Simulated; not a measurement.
# Optical response of a layer of ZrBr (model structure), part 2 of 2

Wanted: the polarisability per area and the absorbance of a ZrBr (model structure) sheet. The structure is a model built here, which may or may not match a known phase.

DFT, PBE, plane-wave PAW, default files, scalar-relativistic, independent-particle optical response without local fields.

So far: Starting point; Relaxation.

## Step 3: Ground state and bands

The self-consistent density comes first; it also tells whether there is a gap, which decides the occupations and the need for a Drude term.

This step: DFT, PBE, plane-wave PAW, default files, scalar-relativistic, ground state.

The cell differs from the one that the last finished run ended in (c 38.384 → 21.130 Å).

Input file input.yaml:

```yaml
crystal:
  lattice:
    - [3.5343479109, 0.0, 0.0]
    - [1.7671739554, 3.0608350766, 0.0]
    - [0.0, 0.0, 21.13]
  atoms:
    - { symbol: Zr, position: [0.3333333333, 0.3333333333, 0.5554648282] }
    - { symbol: Zr, position: [0.6666666667, 0.6666666667, 0.4445351718] }
    - { symbol: Br, position: [0.0, 0.0, 0.3550269896] }
    - { symbol: Br, position: [0.0, 0.0, 0.6449730104] }
kpoints:
  mp_grid: { grid: [9, 9, 1] }
  band_path:
    path:
      - [0.0, 0.0, 0.0]
      - [0.0, -0.5, 0.0]
      - [0.33333333, -0.33333333, 0.0]
      - [0.0, 0.0, 0.0]
    npoints: 20
scf:
  occupations: { method: fermi_dirac, width: 0.05 }
  n_extra_bands: 8
hamiltonian:
  xc: pbe
  pseudopotentials: { kind: paw }
output:
  forces: true
  stress: true
  populations: true
  write_bands: true
  write_density: true
  write_potential: true
  elf: true
  volumetric_format: npy
```

The run is started by

```sh
$ dft run input.yaml --threads 4 --pin off --max-ram 8192MiB --backend cpu --events-out ev --progress --plain --runs-dir out
```

Numbers of over 12 decimals in the logs are rounded to 6 here.

Log:

```text
[...]
Crystal: 4 atoms, lattice volume = 228.586 Å³
Basis set: ecut = 420 eV, 4445 PW (Γ), exchange–correlation on 48×48×288 points (8 copies of the dense FFT grid, shifted against one another)
Bands: 27, of which v1, the nominal top of the filled ones, is band 19 counted from 1 (18 counted from 0)
Symmetry: 12 space group operations
[...]
k-points: 12 of 81
[...]
SCF iter   1: F=—  HF=-13938.090970 eV  |F-HF|=—  |Δ(HF+E_count)|=         —  Δρ=2.25e-3  dr2=3.14e-2  ethr=1.77e-3  ⟨swp⟩=7.3  Hψ=1767  notcnv=0  defer=1
[...]
SCF iter   7: F=-13938.095826 eV  HF=-13938.095826 eV  |F-HF|=6.70e-8  |Δ(HF+E_count)|=   7.47e-8  Δρ=2.99e-6  dr2=1.09e-8  ethr=2.63e-10  ⟨swp⟩=15.2  Hψ=2675  notcnv=0
SCF 1 converged in 7 iterations: F = -13938.095826 eV  dr2 = 1.09e-8
[...]
NSCF: frozen V_eff on 61 k-points
WARN: The input density's exchange-correlation potential varies sharply where the density is thin. Do not read a vacuum level from v_tot or v_xc, or from such a field of the output density. On a cell that repeats whose density bears no net charge and no dipole along the vacuum's axis use v_es (v_loc + v_h of the components); under efield.dipole_correction with no amplitude use v_es + v_field, which holds any external [...]
SCF converged after 7 iterations
Free energy (F): -13938.095826 eV
[...]
Internal energy: -13938.090437 eV  (E = F + TS)
E sigma→0 (E₀):  -13938.093132 eV
Entropy (-TS):   -0.005389 eV (-1.347 meV/atom)
Fermi energy:    2.525932 eV
[...]
--- Forces (eV/Å), atoms counted from 1 ---
  atom   1  Zr     0.00000000     0.00000000    -0.00113111
  atom   2  Zr     0.00000000    -0.00000000     0.00113111
  atom   3  Br    -0.00000000    -0.00000000    -0.00132269
  atom   4  Br    -0.00000000     0.00000000     0.00132269
  max |Σ_I F_I| component: 2.66e-17 eV/Å
--- Stress (GPa, compression-positive) ---
       -0.000084       0.000000       0.000000
        0.000000      -0.000084       0.000000
        0.000000       0.000000       0.003776
  P = ⅓ Tr σ = 0.0012 GPa (0.012 kbar)
--- Band table (eV; the first three rows and the last of 12) ---
  k-point 0: bands = [... 15 lower, -1.0158, 0.0796, 0.7147, 2.6465, 2.6465, 3.1907, 3.2151, 3.2151, ... 4 higher]
  k-point 1: bands = [... 15 lower, -1.1014, 0.2352, 0.7725, 2.3130, 2.6888, 3.1701, 3.3209, 3.3820, ... 4 higher]
  k-point 2: bands = [... 15 lower, -1.3263, 0.3721, 0.8563, 1.7823, 2.9078, 3.0499, 3.5679, 3.8294, ... 4 higher]
  k-point 11: bands = [... 15 lower, -2.5929, 0.7011, 1.3896, 1.3896, 3.5655, 3.5655, 4.4307, 4.6652, ... 4 higher]
--- Löwdin populations: 4 sites ---
  site symbol       q [e]
     0     Zr     11.7387
     1     Zr     11.7387
     2     Br      7.1223
     3     Br      7.1223
  spilling = 0.007317 (of n_electrons = 38.000000)
```

The job ended after 2.5 s (4 threads of Intel Xeon Platinum 8559C (Emerald Rapids), shared host; peak memory 0.63 GiB).

Reading the cycles: dr2 is the Hartree energy of the density residual (eV), the measure of convergence; HF is the Harris–Foulkes estimate of the energy, which meets the free energy F at convergence.

This step gave:

```
free energy         : -13938.0958 eV
Fermi energy        : 2.526 eV
electrons           : 38
symmetry operations : 12
gap on the path     : 0 eV
```

There are states at the Fermi level within the smearing, so the occupations stay smeared and the carriers get a Drude term.

Electronic bands along the path, in eV, zero at the Fermi level; # counts the bands kept:

```tsv
point	#6	#7	#8	#9	#10	#11	#12	#13
Γ	-3.54	-2.45	-1.81	0.12	0.12	0.67	0.69	0.69
M	-4.26	-2.20	-1.24	-1.23	0.08	0.76	2.99	3.02
K	-5.12	-1.82	-1.14	-1.14	1.04	1.04	1.91	2.14
Γ	-3.54	-2.45	-1.81	0.12	0.12	0.67	0.69	0.69
```

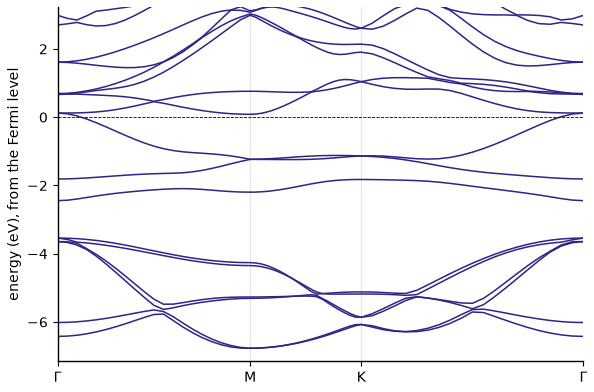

Electronic bands along the path.

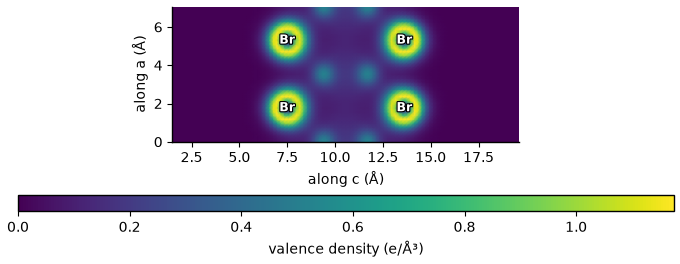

Valence density in the ca plane at fractional y = 0.000, with atoms of Br within 0.2 Å of it. It is the smooth field of the valence electrons, not physical close to the nuclei. The map starts off the cell's origin, so that atoms lie inside it. The far vacuum is left out of the map.

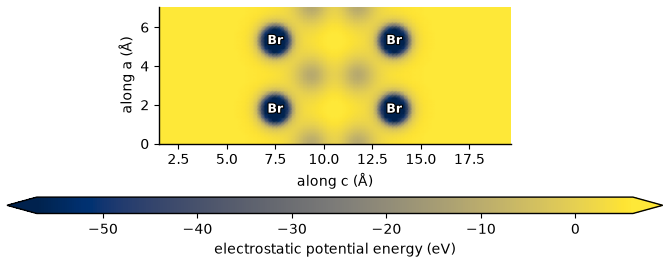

Electrostatic potential energy in the ca plane at fractional y = 0.000, with atoms of Br within 0.2 Å of it. With pseudopotentials it is smooth inside the atoms' cores, unlike the true potential. The map starts off the cell's origin, so that atoms lie inside it. The far vacuum is left out of the map.

## Step 4: Spectrum

The spectrum is a sum over vertical transitions between filled and empty bands at the fixed density, so many empty bands are needed.

This step: DFT, PBE, plane-wave PAW, default files, scalar-relativistic, independent-particle optical response without local fields.

input.yaml, the sections that differ from step 3:

```yaml
kpoints:
  mp_grid: { grid: [11, 11, 1] }
scf:
  occupations: { method: fermi_dirac, width: 0.05 }
output:
  optics:
    e_range: [0, 15]
    de: 0.05
    sigma: 0.1
    drude_damping: 0.05
    nscf_kmesh: { grid: [21, 21, 1] }
    bands: { spectra_wanted_up_to: 15 }
# crystal, hamiltonian: as in step 3
```

Log:

```text
[...]
Crystal: 4 atoms, lattice volume = 228.586 Å³
Basis set: ecut = 420 eV, 4445 PW (Γ)
Bands: 23, of which v1, the nominal top of the filled ones, is band 19 counted from 1 (18 counted from 0)
Symmetry: 12 space group operations
[...]
k-points: 16 of 121
[...]
SCF iter   1: F=—  HF=-13938.090151 eV  |F-HF|=—  |Δ(HF+E_count)|=         —  Δρ=2.25e-3  dr2=3.05e-2  ethr=1.77e-3  ⟨swp⟩=7.0  Hψ=1970  notcnv=0
[...]
SCF iter  10: F=-13938.094943 eV  HF=-13938.094943 eV  |F-HF|=1.27e-11  |Δ(HF+E_count)|=  2.55e-11  Δρ=1.47e-8  dr2=3.66e-13  ethr=1.00e-12  ⟨swp⟩=3.2  Hψ=881  notcnv=0
SCF 1 converged in 10 iterations: F = -13938.094943 eV  dr2 = 3.66e-13
[...]
WARN: output.optics: on 4 of the rows wanted, those up to 15.000 eV, the energy-loss function is not bounded in the bands left out, and is left empty along some axis. In full: what the bands over the 88 summed would add to eps1, eps2 and the energy-loss function is held between a lower and an upper bound (6 Lanczos steps). eps1, eps2 and their loss function (loss_summed_bands) are given on every row as the summed ban [...]
SCF converged after 10 iterations
Free energy (F): -13938.094943 eV
[...]
Internal energy: -13938.089022 eV  (E = F + TS)
E sigma→0 (E₀):  -13938.091983 eV
Entropy (-TS):   -0.005921 eV (-1.480 meV/atom)
Fermi energy:    2.528438 eV
[...]
--- Band table (eV; the first three rows and the last of 16) ---
  k-point 0: bands = [... 15 lower, -1.0156, 0.0802, 0.7152, 2.6473, 2.6473, 3.1911, 3.2159, 3.2159]
  k-point 1: bands = [... 15 lower, -1.0732, 0.2011, 0.7569, 2.4074, 2.6711, 3.1814, 3.2927, 3.3303]
  k-point 2: bands = [... 15 lower, -1.2344, 0.3321, 0.8304, 1.9657, 2.8102, 3.1160, 3.4353, 3.6354]
  k-point 15: bands = [... 15 lower, -2.6077, 0.6853, 1.3504, 1.4044, 3.4166, 3.6208, 4.3627, 4.6580]
```

It took 44 s on 4 threads; peak memory 2.2 GiB; 2.8 min of CPU time.

Read-outs, printed or worked out from the files:

```
strongest absorbance peak                           : 2.709 eV
peak absorbance                                     : 26.14 %
bands summed                                        : 88
spectra valid up to                                 : 21.86 eV
program's estimate of the k-sum error in Im epsilon : 0.05 %
electrons in the f-sum                              : 33.11
```

The absorbance of the free sheet, E ∥ x or y has structure finer than the step of the table below, so its rows give means over 1 eV, whole bins alone (the curve runs from 0.3 to 15 eV). Peaks (eV: height): 2.7: 26.1, 4.4: 20.2, 5.2: 16.2, 6.0: 15.6, 8.9: 17.3, 10.3: 17.3, 11.6: 15.6.

The absorbance of the free sheet, E ∥ x or y by photon energy; means over each step:

```tsv
photon energy (eV)	absorbance of the free sheet, E ∥ x or y (%)
1	3.98
2	7.75
3	12.5
4	9.98
5	14.7
6	12.1
7	10.7
8	10.7
9	14.5
10	15.1
11	14.3
12	13.3
13	13.6
14	9.79
```

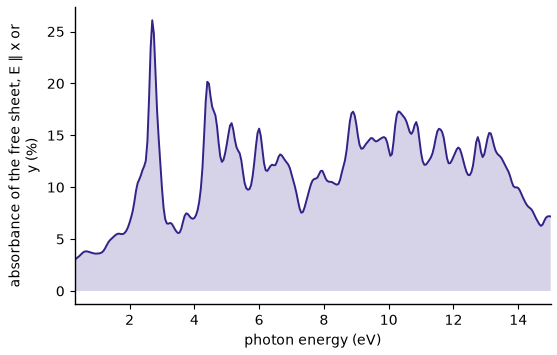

Absorbance of the free sheet, E ∥ x or y against photon energy.

The Im polarisability per area, E ∥ x or y has structure finer than the step of the table below, so its rows give means over 0.5 eV, whole bins alone (the curve runs from 0.3 to 15 eV). Peaks (eV: height): 2.70: 21.2, 4.40: 9.18.

The Im polarisability per area, E ∥ x or y by photon energy; means over each step:

```tsv
photon energy (eV)	Im polarisability per area, E ∥ x or y (Å)
1.0	6.16
1.5	5.65
2.0	5.96
2.5	12.1
3.0	7.62
3.5	3.00
4.0	3.37
4.5	7.43
5.0	5.26
5.5	3.83
6.0	4.01
6.5	3.44
7.0	2.79
7.5	2.12
8.0	2.43
8.5	2.40
9.0	3.23
9.5	2.82
10.0	2.68
10.5	2.96
11.0	2.34
11.5	2.33
12.0	1.99
12.5	1.78
13.0	2.02
13.5	1.69
14.0	1.21
14.5	0.857
```

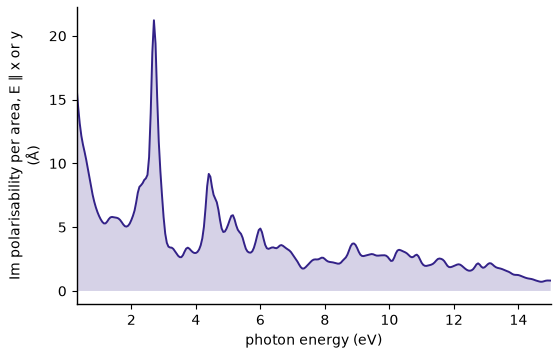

Im polarisability per area, E ∥ x or y against photon energy.

Re polarisability per area, E ∥ x or y against photon energy:

```tsv
photon energy (eV)	Re polarisability per area, E ∥ x or y (Å)
1	5.93
2	7.97
3	-5.07
4	2.95
5	0.679
6	-0.304
7	-1.16
8	-0.145
9	-0.544
10	-0.610
11	-1.48
12	-1.05
13	-1.02
14	-1.64
15	-1.24
```

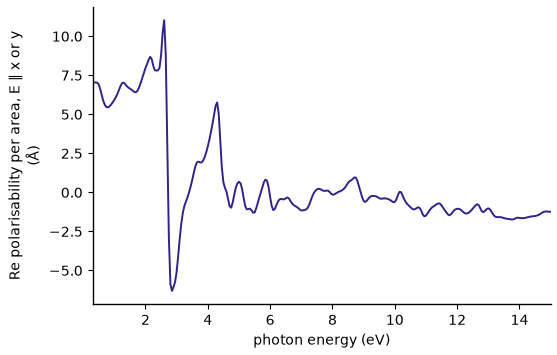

Re polarisability per area, E ∥ x or y against photon energy.

## Step 5: What came out

```
gap on the path           : 0 eV
strongest absorbance peak : 2.71 eV
peak absorbance           : 26.1 %
```

In words: At this level (PBE, independent particles) the ZrBr sheet is metallic or nearly so and absorbs 10.4 % of green light at normal incidence. In the base run the highest peak of the absorbance, the carriers’ rise at the lowest energies apart, is 26.1 % of normally incident light, at 2.71 eV (E ∥ x, up to 15 eV). The carriers' damping of 0.05 eV is typed, not computed; it shapes the response at the lowest energies. The run has no spin polarisation; magnetic order or correlation, untested here, could change the spectrum. In the base run the cell is 21.1 Å high, and the in-plane polarisability is (ε − 1) times that height over 4π; a run in another cell uses its own height. Bands touch or overlap by little at this level, so the carriers are few and their weight hangs on smearing, mesh and functional. The Fermi-Dirac width of 0.05 eV acts as an electron temperature of 580 K in the carriers' term.

[Logs are printed without paths, hosts, clocks, repeated set-up lines and the standing remarks that a program may print on its own settings, such as how far it seeks lower states.]

[Hosts, paths, dates, database ids (printed as entryN), source tags and the programs' standing remarks are cut or masked in the printed files.]
